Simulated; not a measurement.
## Single-point calculation of Ta

Ta (P6₃22, 8 atoms in the cell), computed with DFT PBEsol, scalar-relativistic, plane waves, PAW, no spin polarisation.

The structure derives from a Materials Project entry. Figures and captions count atoms from 1; the log counts them from 0 in places.

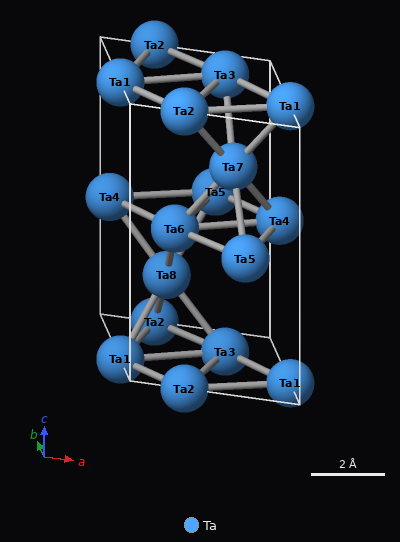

The structure (ball-and-stick view of the cell of the calculation, seen at an oblique angle; atoms are numbered from 1 in the order of the input). An atom can appear more than once, as a periodic image. Near neighbours in the periodic cell (some may lie outside the picture): Ta has 8 Ta at 2.66 to 2.93 Å; Ta has 6 Ta at 2.66 Å.

### Input file
```yaml
crystal:
  lattice:
    - [4.9834880809, 0.0, 0.0]
    - [-2.4917440405, 4.3158272775, 0.0]
    - [0.0, 0.0, 8.20274664]
  atoms:
    - { symbol: Ta, position: [0.0, 0.32081931, 0.0] }
    - { symbol: Ta, position: [0.32081931, 0.0, 0.0] }
    - { symbol: Ta, position: [0.67918069, 0.67918069, 0.0] }
    - { symbol: Ta, position: [0.0, 0.67918069, 0.5] }
    - { symbol: Ta, position: [0.67918069, 0.0, 0.5] }
    - { symbol: Ta, position: [0.32081931, 0.32081931, 0.5] }
    - { symbol: Ta, position: [0.66666667, 0.33333333, 0.75] }
    - { symbol: Ta, position: [0.33333333, 0.66666667, 0.25] }
basis:
  ecutwfc: 420
kpoints:
  mp_grid: { grid: [6, 6, 2] }
hamiltonian:
  xc: pbesol
scf:
  occupations: { method: gaussian, width: 0.1 }
output:
  forces: true
  stress: true
  eigenvalues: true
```

Hardware: 2 threads of AMD EPYC (Zen 3), 32 GiB of memory available, shared host.

Run as:
```bash
dft run input.yaml --threads 2 --pin off --max-ram 5120MiB --backend cpu --events-out ev --progress --plain --runs-dir out
```

### What the program printed
```
Engine: dft, x86_64-unknown-linux-gnu
Pseudopotentials: kind: paw
Pseudopotential: Ta, paw, valence charge 13, recommended cutoff 420 eV (normal), Ta.paw
Functional definition: PBEsol
  exchange = pbesol_x
  correlation = pbesol_c
Crystal: 8 atoms, lattice volume = 176.424 Å³
Basis set: ecut = 420 eV, 3429 PW (Γ), exchange–correlation on 72×72×120 points (8 copies of the dense FFT grid, shifted against one another)
Bands: 63, of which v1, the nominal top of the filled ones, is band 52 counted from 1 (51 counted from 0)
Symmetry: 12 space group operations
Space group: P6322 (ITA 182), of the structure as read, at distance tolerance 5.6e-5 Å
k-points: 14 of 72
Non-local potential: Ta, projectors of the file, l = 0: 3, l = 1: 2, l = 2: 2, l = 3: 1
PAW form: soft (Blöchl's): semilocal exchange-correlation on the pseudo side does not see the compensation charge
PAW frozen core: Ta, regenerated for the run's functional, and the local potential with it (the file was generated under x = pbe(κ = 0.804, μ = 0.2195149727645171), c = pbe(β = 0.06672455060314922))
PAW one-centre angular grid: Ta, 590 points (default); XC on 64 Gauss nodes
Initial density: superposition of atomic densities (neutral atoms: chi_scale 0, normalization atom), corrected by the library's trained network
Initial wavefunctions: pseudopotential atomic-orbital guess
Functional: x = pbesol(κ = 0.804, μ = 0.12345679012345678), c = pbesol(β = 0.046)
SCF iter   1: F=—  HF=-78440.813636 eV  |F-HF|=—  |Δ(HF+E_count)|=         —  Δρ=6.76e-3  dr2=1.37e-1  ethr=1.77e-3  ⟨swp⟩=6.4  Hψ=3584  notcnv=0
preconditioner: auto → Kerker (q_TF=auto, 2.498 Å⁻¹)  [metal: Δε(μ)=0.048 eV  Ē_g=3.525 eV  σ=0.100 eV  W_gap=0.25  n_scr=36 (ndim 8)  ℏωp=17.7 eV  f_vac=0.000  D(μ)=9.95/eV (n_scr^D=98)]
SCF iter   2: F=—  HF=-78440.794121 eV  |F-HF|=—  |Δ(HF+E_count)|=   1.95e-2  Δρ=3.72e-3  dr2=4.08e-2  ethr=1.32e-4  ⟨swp⟩=1.2  Hψ=1033  notcnv=0
SCF iter   3: F=—  HF=-78440.784367 eV  |F-HF|=—  |Δ(HF+E_count)|=   9.75e-3  Δρ=6.70e-4  dr2=1.72e-3  ethr=3.93e-5  ⟨swp⟩=2.0  Hψ=1099  notcnv=0
SCF iter   4: F=—  HF=-78440.783948 eV  |F-HF|=—  |Δ(HF+E_count)|=   4.19e-4  Δρ=2.49e-4  dr2=2.36e-4  ethr=1.66e-6  ⟨swp⟩=2.0  Hψ=1087  notcnv=0
SCF iter   5: F=—  HF=-78440.783896 eV  |F-HF|=—  |Δ(HF+E_count)|=   5.18e-5  Δρ=6.23e-5  dr2=8.39e-6  ethr=2.27e-7  ⟨swp⟩=2.0  Hψ=1104  notcnv=0
SCF iter   6: F=—  HF=-78440.783719 eV  |F-HF|=—  |Δ(HF+E_count)|=   1.77e-4  Δρ=1.21e-5  dr2=2.56e-7  ethr=8.07e-9  ⟨swp⟩=2.0  Hψ=1099  notcnv=0
SCF iter   7: F=-78440.783719 eV  HF=-78440.783719 eV  |F-HF|=1.54e-9  |Δ(HF+E_count)|=   9.27e-8  Δρ=2.49e-6  dr2=1.55e-8  ethr=9.62e-11  ⟨swp⟩=11.4  Hψ=3478  notcnv=0
SCF 1 converged in 7 iterations: F = -78440.783719 eV  dr2 = 1.55e-8
  greatest PAW one-centre occupation: 1.000 electrons in one spin orbital (limit 2), on the Ta atom at site 7 (counted from 0), in its partial waves of l = 0
SCF converged after 7 iterations
Free energy (F): -78440.783719 eV
Harris-Foulkes:  -78440.783719 eV  (|F-HF|=1.54e-9)
Internal energy: -78440.731991 eV  (E = F + TS)
E sigma→0 (E₀):  -78440.757855 eV
Entropy (-TS):   -0.051728 eV (-6.466 meV/atom)
Fermi energy:    14.618335 eV
--- Per-component energies (eV) ---
  E_band       = -1271.388127
  E_kinetic    = 2926.286631
  E_local      = -6530.589141  (includes V_loc(G=0)·N_el)
  E_nonlocal   = 150.606127
  E_hartree    = 2362.212978
  E_xc         = -1728.046956
  E_vxc        = -1620.422776  (∫ρ·V_xc dr)
  E_paw        = -66181.759455  (= ΣΔE_a)
  E_vpaw       = -921.695912  (= ΣTr[D̂ρ^β])
  E_aug_tail   = 0.001191  (compensation charges beyond the density's cutoff)
  E_ewald      = -9441.152538
  E_core_change = 1.709172  (= ΣΔE_core)
  E_smearing   = -0.051728  (= −TS)
  E_closure    = 0.000000  (closes the sum)
  Σ components = -78440.783719   (vs F -78440.783719, Δ=0.00e0)
--- Forces (eV/Å), atoms counted from 1 ---
  atom   1  Ta    -0.00443286     0.00767794    -0.00000000
  atom   2  Ta     0.00886572     0.00000000     0.00000000
  atom   3  Ta    -0.00443286    -0.00767794     0.00000000
  atom   4  Ta     0.00443286    -0.00767794     0.00000000
  atom   5  Ta    -0.00886572    -0.00000000     0.00000000
  atom   6  Ta     0.00443286     0.00767794    -0.00000000
  atom   7  Ta     0.00000000     0.00000000    -0.00000000
  atom   8  Ta    -0.00000000    -0.00000000     0.00000000
  max |Σ_I F_I| component: 6.94e-18 eV/Å
--- Stress (GPa, compression-positive) ---
        0.926980      -0.000000      -0.000000
       -0.000000       0.926980      -0.000000
       -0.000000      -0.000000       2.174704
  P = ⅓ Tr σ = 1.3429 GPa (13.429 kbar)
--- Band table (eV; the first three rows and the last of 14) ---
  k-point 0: bands = ["-52.8851", "-52.8632", "-52.7500", "-52.7500", "-52.7499", "-52.7499", "-52.3900", "-52.3662", "-20.1979", "-19.8737", "-19.7142", "-19.7142", "-19.7114", "-19.6919", "-19.6919", "-19.5976", "-19.5827", "-19.5827", "-19.5495", "-19.4866", "-19.4866", "-19.4620", "-18.8881", "-18.8881", "-18.8790", "-18.8163", "-18.8163", "-18.7763", "-18.7763", "-18.6203", "-18.6203", "-18.2696", "7.3182", "8.8979", "11.2924", "11.7157", "11.9727", "12.1020", "12.1020", "12.7950", "12.7950", "12.9063", "12.9063", "12.9437", "13.7094", "13.7240", "13.7240", "14.2408", "14.2408", "14.2421", "14.3509", "14.5383", "14.5619", "14.7427", "14.7427", "15.3283", "15.4101", "15.4350", "15.4350", "15.4610", "15.4610", "17.3604", "17.3604"]
  k-point 1: bands = ["-52.8744", "-52.8744", "-52.7500", "-52.7500", "-52.7499", "-52.7499", "-52.3778", "-52.3778", "-20.0315", "-20.0315", "-19.8161", "-19.8161", "-19.6776", "-19.6776", "-19.6204", "-19.6204", "-19.5525", "-19.5525", "-19.5472", "-19.5472", "-19.4088", "-19.4088", "-19.0514", "-19.0514", "-18.8140", "-18.8140", "-18.7283", "-18.7283", "-18.5848", "-18.5848", "-18.5142", "-18.5142", "7.9810", "7.9810", "11.4902", "11.4902", "11.9961", "11.9961", "12.5119", "12.5119", "12.8430", "12.8430", "13.0632", "13.0632", "13.9299", "13.9299", "13.9394", "13.9394", "14.1105", "14.1105", "14.4108", "14.4108", "14.5277", "14.5277", "14.8472", "14.8472", "15.4512", "15.4512", "15.5411", "15.5411", "16.9086", "16.9086", "17.0159"]
  k-point 2: bands = ["-52.8752", "-52.8549", "-52.7568", "-52.7553", "-52.7543", "-52.7530", "-52.3881", "-52.3669", "-20.2019", "-19.9613", "-19.8173", "-19.7558", "-19.7184", "-19.6678", "-19.6401", "-19.5933", "-19.5454", "-19.5036", "-19.4881", "-19.4550", "-19.3943", "-19.3632", "-19.0618", "-18.9577", "-18.9176", "-18.8254", "-18.8052", "-18.7727", "-18.6936", "-18.6530", "-18.6129", "-18.2912", "7.6756", "9.2710", "11.3547", "11.4514", "11.8093", "12.1214", "12.1621", "12.3139", "12.5749", "12.7383", "12.8489", "13.1066", "13.2127", "13.4179", "13.5880", "13.6754", "13.8934", "14.1439", "14.2445", "14.9190", "15.0475", "15.0990", "15.1470", "15.2786", "15.3430", "15.6415", "15.7618", "15.8254", "15.9549", "16.7229", "16.7261"]
  k-point 13: bands = ["-52.8069", "-52.8069", "-52.7920", "-52.7920", "-52.7785", "-52.7785", "-52.3755", "-52.3755", "-20.0453", "-20.0453", "-19.7794", "-19.7794", "-19.6674", "-19.6674", "-19.6372", "-19.6372", "-19.6146", "-19.6146", "-19.4779", "-19.4779", "-19.1428", "-19.1428", "-19.1158", "-19.1158", "-18.9756", "-18.9756", "-18.7503", "-18.7503", "-18.7043", "-18.7043", "-18.4391", "-18.4391", "10.0429", "10.0429", "10.6365", "10.6365", "10.9294", "10.9294", "12.0271", "12.0271", "12.0518", "12.0518", "12.5611", "12.5611", "13.5703", "13.5703", "13.6245", "13.6245", "13.8562", "13.8562", "14.5930", "14.5930", "14.7749", "14.7749", "15.5860", "15.5860", "15.8544", "15.8544", "16.2676", "16.2676", "17.3414", "17.3414", "17.4231"]
```

### Results in brief

| quantity | value |
| --- | --- |
| outcome | converged |
| space group (tolerance 0.01 Å) | P6₃22 (182) |
| electrons treated | 104 |
| free energy | −78440.7837 eV |
| Fermi energy | 14.618 eV |
| gap on the k-point mesh | none (metallic) |
| pressure | 1.34 GPa |
| largest force (length of the vector) | 0.009 eV/Å |
| wall time | 4.2 s (CPU time 8.1 s) |
| peak memory | 0.53 GiB |

### Remarks

Spin–orbit coupling is left out, which matters for Ta.
